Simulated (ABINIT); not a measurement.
# How HfS2 absorbs and reflects light

Wanted: where HfS2 starts to absorb, how strongly, and its refractive index.

Main program and level: ABINIT 10.8.3; DFT, PBE, plane waves with norm-conserving potentials (PseudoDojo 0.4.1), scalar-relativistic, independent-particle linear optical response without local fields.

## (1) The starting structure

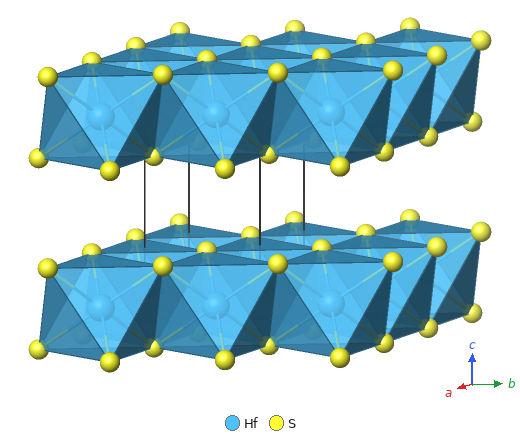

The cell as given, slightly off an axis (hafnium blue, sulfur yellow). 2×2×1 cells are drawn. Some periodic images of atoms are drawn too.

## (2) Ground state, bands and velocity matrix elements

First the ground state: is it a metal or has it a gap?

This step: DFT, PBE, plane waves with norm-conserving potentials (PseudoDojo 0.4.1), scalar-relativistic, ground state, bands at fixed density and velocity matrix elements (ABINIT 10.8.3).

The input, run.abi:

```
# ground state, bands on a dense mesh, and the derivatives d/dk of the wave functions
ndtset 3

ngkpt1 9 9 4
shiftk1 0.0 0.0 0.0
tolvrs1 1.0d-12
nband1 16
prtden1 1

iscf2 -2
getden2 1
ngkpt2 12 12 6
shiftk2 0.0 0.0 0.0
kptopt2 1
nband2 36
nbdbuf2 4
tolwfr2 1.0d-14

optdriver3 8
wfk_task3 "wfk_ddk"
prtevk3 1
getwfk3 2
getden3 1
iscf3 -2
ngkpt3 12 12 6
shiftk3 0.0 0.0 0.0
kptopt3 1
nband3 36

nshiftk 1
occopt 3
tsmear 0.001837
ecut 35.0
nstep 80
iomode 3
chksymbreak 0
chkprim 0
chksymtnons 0
acell 3*1.0 Angstrom
rprim
  3.639664180000 0.000000000000 0.000000000000
  -1.819832090000 3.152041641100 0.000000000000
  0.000000000000 0.000000000000 6.055562470000
natom 3
ntypat 2
znucl 72 16
typat 1 2 2
xred
  0.000000000000 0.000000000000 0.000000000000
  0.333333333300 0.666666666700 0.236047950000
  0.666666666700 0.333333333300 0.763952050000
pseudos "Hf.upf, S.upf"
```

Started as:

```bash
$ mpirun -n 4 abinit run.abi
```

Numbers of over 12 decimals in the logs are rounded to 6 here.

Log:

```text
DATASET    1 : space group P-3 m 1 (#164); Bravais hP (primitive hexag.)
 DATASET    2 : space group P-3 m 1 (#164); Bravais hP (primitive hexag.)
 DATASET    3 : space group P-3 m 1 (#164); Bravais hP (primitive hexag.)
            ngfft          40      40      64
                         0.03704    0.03704    0.01852    0.01852    0.03704    0.00617
                         0.00617    0.01852    0.01852    0.01852    0.01852    0.01852
                         0.01852    0.01852    0.01852    0.03704    0.03704    0.03704
                         0.03704    0.03704    0.03704    0.03704    0.03704    0.03704
                         0.01235    0.00309    0.01852    0.01852    0.01852    0.01852
                         0.01852    0.03704    0.03704    0.01852    0.01852    0.03704
                         0.00347    0.00694    0.01389    0.01389    0.01389    0.01389
                         0.00694    0.01389    0.01389    0.00694    0.00694    0.01389
                         0.00231    0.00231    0.00694    0.00694    0.00694    0.00694
                         0.00694    0.00694    0.00694    0.00694    0.00694    0.00694
                         0.00694    0.01389    0.01389    0.01389    0.01389    0.01389
                         0.01389    0.01389    0.01389    0.01389    0.01389    0.01389
                         0.01389    0.01389    0.01389    0.01389    0.01389    0.01389
                         0.00347    0.00694    0.01389    0.01389    0.01389    0.01389
                         0.00694    0.01389    0.01389    0.00694    0.00694    0.01389
                         0.00231    0.00231    0.00694    0.00694    0.00694    0.00694
[...]
== DATASET  1 ==================================================================
 Real(R)+Recip(G) space primitive vectors, cartesian coordinates (Bohr,Bohr^-1):
 R(1)=  6.8779685  0.0000000  0.0000000  G(1)=  0.1453918  0.0839420  0.0000000
 R(2)= -3.4389842  5.9564954  0.0000000  G(2)=  0.0000000  0.1678840  0.0000000
 R(3)=  0.0000000  0.0000000 11.4433546  G(3)=  0.0000000  0.0000000  0.0873870
 Unit cell volume ucvol=  4.6881808E+02 bohr^3
 Angles (23,13,12)=  9.00000000E+01  9.00000000E+01  1.20000000E+02 degrees
 getcut: wavevector=  0.0000  0.0000  0.0000  ngfft=  40  40  64
     iter   Etot(hartree)      deltaE(h)  residm     vres2
 ETOT  1  -78.581702058961    -7.858E+01 5.940E-02 3.192E+02
 ETOT  2  -78.626919425749    -4.522E-02 1.385E-02 3.305E+02
 ETOT  3  -78.660070652555    -3.315E-02 8.804E-03 1.995E+00
 ETOT  4  -78.660272178676    -2.015E-04 2.562E-03 1.901E-01
 ETOT  5  -78.660283314293    -1.114E-05 2.547E-03 7.759E-03
 ETOT  6  -78.660283562245    -2.480E-07 1.310E-03 1.893E-03
 ETOT  7  -78.660283635046    -7.280E-08 5.537E-04 6.195E-05
 ETOT  8  -78.660283636814    -1.768E-09 6.522E-04 3.330E-06
 ETOT  9  -78.660283636929    -1.148E-10 3.519E-04 6.082E-08
 ETOT 10  -78.660283636929    -4.832E-13 3.600E-04 4.318E-10
 ETOT 11  -78.660283636929    -1.137E-13 2.284E-04 2.251E-11
 ETOT 12  -78.660283636930    -2.984E-13 2.099E-04 1.611E-12
 ETOT 13  -78.660283636928     1.805E-12 2.067E-04 3.409E-14
 At SCF step   13       vres2   =  3.41E-14 < tolvrs=  1.00E-12 =>converged.
 Cartesian components of stress tensor (hartree/bohr^3)
  sigma(1 1)= -4.89498076E-05  sigma(3 2)=  0.00000000E+00
  sigma(2 2)= -4.89498075E-05  sigma(3 1)=  0.00000000E+00
  sigma(3 3)= -7.77705629E-05  sigma(2 1)=  0.00000000E+00
 Mean square residual over all n,k,spin=   10.498E-07; max=  20.670E-05
 Fermi (or HOMO) energy (hartree) =   0.18413   Average Vxc (hartree)=  -0.35350
 Eigenvalues (hartree) for nkpt=  43  k points:
 kpt#   1, nband= 16, wtk=  0.00309, kpt=  0.0000  0.0000  0.0000 (reduced coord)
  -2.11664   -0.96438   -0.96038   -0.96038   -0.31575   -0.25498   -0.00503    0.06061
   0.06061    0.15927    0.16011    0.16011    0.23684    0.23684    0.26190    0.36700
   2.00000    2.00000    2.00000    2.00000    2.00000    2.00000    2.00000    2.00000
   2.00000    2.00000    2.00000    2.00000    0.00000    0.00000    0.00000    0.00000
kinetic             :  2.21191629675574E+01
hartree             :  1.85247875412030E+01
xc                  : -2.06273461461727E+01
Ewald energy        : -4.65583702050105E+01
psp_core            :  2.04671576429059E+00
local_psp           : -5.99423653638560E+01
non_local_psp       :  5.77713181809065E+00
internal            : -7.86602836238976E+01
'-kT*entropy'       : -1.30303359060911E-08
total_energy        : -7.86602836369279E+01
total_energy_eV     : -2.14045536026286E+03
 Cartesian components of stress tensor (hartree/bohr^3)
  sigma(1 1)= -4.89498076E-05  sigma(3 2)=  0.00000000E+00
  sigma(2 2)= -4.89498075E-05  sigma(3 1)=  0.00000000E+00
  sigma(3 3)= -7.77705629E-05  sigma(2 1)=  0.00000000E+00
-Cartesian components of stress tensor (GPa)         [Pressure=  1.7228E+00 GPa]
== DATASET  2 ==================================================================
 Real(R)+Recip(G) space primitive vectors, cartesian coordinates (Bohr,Bohr^-1):
 R(1)=  6.8779685  0.0000000  0.0000000  G(1)=  0.1453918  0.0839420  0.0000000
 R(2)= -3.4389842  5.9564954  0.0000000  G(2)=  0.0000000  0.1678840  0.0000000
 R(3)=  0.0000000  0.0000000 11.4433546  G(3)=  0.0000000  0.0000000  0.0873870
 Unit cell volume ucvol=  4.6881808E+02 bohr^3
 Angles (23,13,12)=  9.00000000E+01  9.00000000E+01  1.20000000E+02 degrees
 getcut: wavevector=  0.0000  0.0000  0.0000  ngfft=  40  40  64
 Mean square residual over all n,k,spin=   51.318E-16; max=  99.988E-16
 Eigenvalues (hartree) for nkpt= 100  k points:
 kpt#   1, nband= 36, wtk=  0.00116, kpt=  0.0000  0.0000  0.0000 (reduced coord)
  -2.11664   -0.96438   -0.96038   -0.96038   -0.31575   -0.25498   -0.00503    0.06061
   0.06061    0.15927    0.16011    0.16011    0.23684    0.23684    0.26190    0.36473
   0.36699    0.36699    0.37835    0.51396    0.51396    0.59049    0.63891    0.68091
   0.68323    0.68323    0.69877    0.69877    0.75241    0.75241    0.77420    0.78923
   0.88804    0.92151    0.92151    1.01404
== DATASET  3 ==================================================================
            ngfft          40      40      64
[...]
0.01389    0.01389    0.01389    0.01389    0.01389    0.01389
                         0.00347    0.00694    0.01389    0.01389    0.01389    0.01389
                         0.00694    0.01389    0.01389    0.00694    0.00694    0.01389
                         0.00231    0.00231    0.00694    0.00694    0.00694    0.00694
                         0.00694    0.00694    0.00694    0.00694    0.00694    0.00694
                         0.00694    0.01389    0.01389    0.01389    0.01389    0.01389
                         0.01389    0.01389    0.01389    0.01389    0.01389    0.01389
                         0.01389    0.01389    0.01389    0.01389    0.01389    0.01389
[shortened to cell, iterations, levels, energies and stress; the echo of variables, forces, comments, warnings and credits are left out]
```

Wall time 7.1 min (4 MPI ranks of AMD EPYC (Zen 3), shared host); peak memory 0.17 GiB.

Read-outs, printed or worked out from the files:

* total energy: -78.66 Ha
* gap on the k-mesh: 1.215 eV
* direct gap on the mesh: 1.942 eV

There is a gap, 1.21 eV on this mesh (points off the mesh can give less), so no carriers' term is needed.

## (3) Optical response

The spectrum is a sum over vertical transitions between filled and empty bands at the fixed density, so many empty bands are needed.

This step: DFT, PBE, plane waves with norm-conserving potentials (PseudoDojo 0.4.1), scalar-relativistic, independent-particle linear optical response without local fields (ABINIT 10.8.3).

The input, optic.abi:

```
&FILES
 ddkfile_1 = 'runo_DS3_1_EVK.nc',
 ddkfile_2 = 'runo_DS3_2_EVK.nc',
 ddkfile_3 = 'runo_DS3_3_EVK.nc',
 wfkfile = 'runo_DS2_WFK.nc'
/
&PARAMETERS
 broadening = 0.001470,
 domega = 0.0014700,
 maxomega = 0.58799,
 scissor = 0.0,
 tolerance = 0.002,
 nband_sum = 32
/
&COMPUTATIONS
 num_lin_comp = 2,
 lin_comp = 11, 33,
 num_nonlin_comp = 0,
 num_linel_comp = 0,
 num_nonlin2_comp = 0
/
```

Started as:

```bash
$ optic optic.abi
```

Log:

```text

 OPTIC has originally been developed by
 S. Sharma, J. K. Dewhurst and C. Ambrosch-Draxl, Phys. Rev. B 67, 165332 (2003), and
 S. Sharma and C. Ambrosch-Draxl, Physica Scripta T 109 (2004).

 rprimd(bohr)      =   6.87797   0.00000   0.00000
                      -3.43898   5.95650   0.00000
                       0.00000   0.00000  11.44335
 natom             =       3
 nkpt,mband        =     100      36
 ecut              =  35.00000 Ha
 newocc: new Fermi energy is       0.184032 , with nelect=     24.000000, Number of bisection calls: 24
 Fermi level: 5.0078  (eV)

 fermie            =   0.18403 Ha   5.00776 eV
 Scissor shift     =   0.00000 Ha
 Tolerance on closeness to singularities     =   0.00200 Ha
 Smearing factor      =   0.00147 Ha
 Will use the antiresonant approximation (meaning that the antiresonant terms are neglected)
 Will not perform the bands decomposition
 linear coeffs to be calculated :
 11 33
 non-linear coeffs to be calculated :

 electronic part of electro-optic coeffs to be calculated :

 non-linear coeffs (V2) to be calculated :

 linear optic matrix elements will be printed :0
 optic : Call pmat2cart
 No scissor shift to be applied. Returning to main optic routine.
 optic : Call linopt
  linopt            1           1
 calculated the component:           1           1   of dielectric function
  with broadening:         (0.000000,1.46999999999999995E-003)
 and scissors shift:   0.000000
 energy window:   82.424554      eV   3.029046      Ha
  linopt            3           3
 calculated the component:           3           3   of dielectric function
  with broadening:         (0.000000,1.46999999999999995E-003)
 and scissors shift:   0.000000
 energy window:   82.424554      eV   3.029046      Ha
 optic : Call nlinopt
 optic : Call linelop
 optic : Call nonlinopt

================================================================================

 Calculation completed.
-
program: optic
version: 10.8.3
start_datetime:
end_datetime:
overall_cpu_time:           1.0
overall_wall_time:           1.0
mpi_procs: 1
omp_threads: 1
...
```

Wall time 1.9 s (1 thread); peak memory 0.06 GiB.

This step gave:

```
electronic dielectric constant ε∞, mean over x, y and z (by symmetry where fewer were run) : 9.149
```

The Im ε has structure finer than the step of the table below, so its rows give means over 1 eV, whole bins alone (the curve runs from 0.0400 to 15.9 eV). Peaks (eV: height): E ∥ x 2.4: 22.4, 2.6: 29.7, 3.1: 15.1, 5.6: 12.2, 6.3: 11.6; E ∥ z 5.8: 9.22, 6.4: 8.45, 6.9: 8.39, 7.7: 9.63, 8.1: 8.27, 8.7: 10.2, 9.0: 8.05.

Sum at mesh points, not converged in k; values under the direct gap are tails of Lorentzian lines. The Im ε by photon energy; means over each step:

```csv
photon energy (eV),E ∥ x,E ∥ z
1,0.103,0.0450
2,5.98,2.59
3,13.7,3.85
4,3.08,3.30
5,6.02,4.15
6,9.62,7.40
7,7.32,6.62
8,4.67,7.05
9,3.93,6.92
10,3.58,3.27
11,2.06,2.14
12,1.98,1.96
13,2.01,2.35
14,1.70,2.20
15,1.26,1.13
```

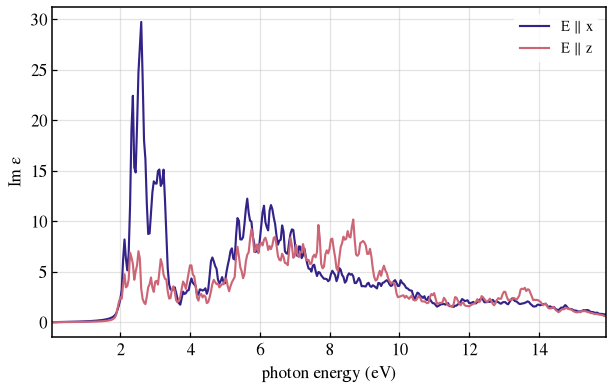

Im ε, plotted against photon energy.

The reflectivity at normal incidence has structure finer than the step of the table below, so its rows give means over 0.5 eV, whole bins alone (the curve runs from 0.0400 to 15.9 eV). Peaks (eV: height): E ∥ x 2.64: 58.5, 3.36: 63.3, 7.00: 45.5, 7.32: 46.2, 10.40: 47.0, 10.92: 45.1, 15.72: 47.5; E ∥ z 8.72: 48.1, 9.24: 54.8, 9.92: 58.1, 14.28: 50.8, 14.52: 51.4, 15.00: 47.8, 15.88: 52.3.

Sum at mesh points, not converged in k. The reflectivity at normal incidence by photon energy; means over each step:

```
photon energy (eV)  E ∥ x (%)  E ∥ z (%)
               0.5       27.9       20.6
               1.0       29.2       21.4
               1.5       32.2       23.4
               2.0       39.6       28.3
               2.5       51.3       25.4
               3.0       43.9       24.9
               3.5       35.8       20.1
               4.0       17.9       22.8
               4.5       23.3       21.2
               5.0       26.2       23.9
               5.5       35.6       29.1
               6.0       35.2       31.6
               6.5       41.1       30.4
               7.0       40.7       30.2
               7.5       40.8       30.8
               8.0       34.0       31.5
               8.5       35.4       37.2
               9.0       34.2       45.0
               9.5       32.1       46.9
              10.0       37.1       50.2
              10.5       41.6       41.2
              11.0       40.5       34.8
              11.5       29.2       31.3
              12.0       26.1       24.1
              12.5       27.3       23.5
              13.0       27.6       23.7
              13.5       31.5       28.1
              14.0       33.7       44.1
              14.5       36.0       45.7
              15.0       40.0       43.9
              15.5       42.1       46.4
```

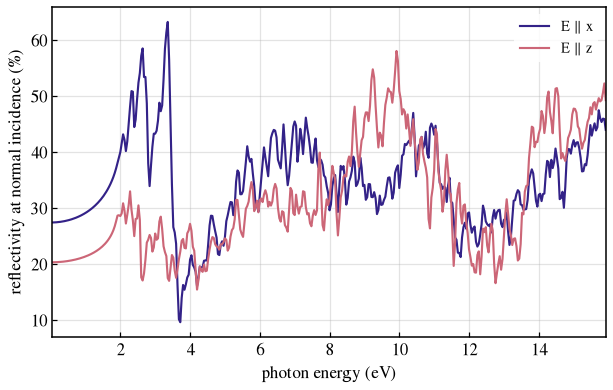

Reflectivity at normal incidence against photon energy.

The loss function −Im 1/ε at q → 0 has structure finer than the step of the table below, so its rows give means over 1 eV, whole bins alone (the curve runs from 0.0400 to 15.9 eV). Peaks (eV: height): E ∥ x 11.6: 0.589, 12.2: 0.522, 13.1: 0.531, 13.5: 0.477, 13.9: 0.527, 14.6: 0.618, 15.2: 0.611; E ∥ z 10.8: 0.473, 11.2: 0.453, 11.5: 0.615, 12.0: 0.620, 12.7: 0.595, 13.4: 0.445, 14.6: 0.531.

Sum at mesh points, not converged in k; values under the direct gap are tails of Lorentzian lines. Loss function −Im 1/ε at q → 0 against energy loss; means over each step:

```csv
energy loss (eV),E ∥ x,E ∥ z
1,7.6e-4,7.8e-4
2,0.0104,0.0253
3,0.0823,0.0761
4,0.161,0.0753
5,0.0739,0.0616
6,0.0932,0.0881
7,0.133,0.129
8,0.205,0.132
9,0.243,0.132
10,0.241,0.207
11,0.363,0.374
12,0.483,0.492
13,0.455,0.425
14,0.461,0.305
15,0.528,0.477
```

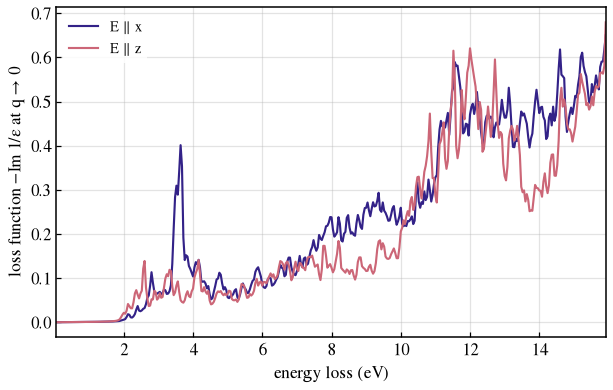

Loss function −Im 1/ε at q → 0 against energy loss.

From ε follow the optical constants at some laser and lamp lines:

| wavelength (nm) | n x | k x | R (%) x | 1/α x | n z | k z | R (%) z | 1/α z |
| --- | --- | --- | --- | --- | --- | --- | --- | --- |
| 1550 | 3.29 | 0.010 | 28.5 | 13 µm | 2.69 | 0.005 | 21.0 | 24 µm |
| 1064 | 3.41 | 0.018 | 29.9 | 4.8 µm | 2.75 | 0.009 | 21.8 | 9.0 µm |
| 800 | 3.65 | 0.035 | 32.5 | 1.8 µm | 2.89 | 0.021 | 23.6 | 3.1 µm |
| 450 | 2.28 | 2.688 | 49.3 | 13 nm | 2.80 | 0.436 | 23.5 | 82 nm |
| 365 | 0.89 | 2.173 | 57.0 | 13 nm | 2.25 | 0.534 | 17.0 | 54 nm |
| 308 | 2.26 | 0.919 | 21.3 | 27 nm | 2.58 | 1.095 | 26.4 | 22 nm |
| 193 | 2.15 | 2.323 | 43.9 | 6.6 nm | 2.47 | 1.707 | 33.9 | 9.0 nm |

Below the direct gap, k and the depth come from the tails of the Lorentzian lines, not from transitions.

Rows near the edge hang on the gap, which this functional as a rule makes too small, and phonon-assisted absorption is left out.

## (4) Results

- electronic dielectric constant ε∞, mean over x, y and z (by symmetry where fewer were run) (independent particles): 9.15

At this level (PBE, independent particles) HfS2 has a mean ε∞ = 9.15 and n = 3.29 at 1550 nm (E ∥ x). On the mesh the gap is 1.21 eV and the least direct gap 1.94 eV, so on this mesh the band edges lie at different points. The static values by axis are 10.23 (x), 6.98 (z). Excitons and phonon-assisted transitions are missing, and so are local fields; PBE gaps are as a rule too small, which pulls the onset down and ε∞ up. Spin-orbit coupling is left out although heavy atoms are present. The sum runs over mesh points 0.17 Å⁻¹ apart with no interpolation, so peaks are partly noise of the mesh and static values carry its error.

[Logs are printed without paths, hosts, clocks, repeated set-up lines and the standing remarks that a program may print on its own settings, such as how far it seeks lower states.]

[Hosts, paths, dates, database ids (printed as entryN), source tags and the programs' standing remarks are cut or masked in the printed files.]
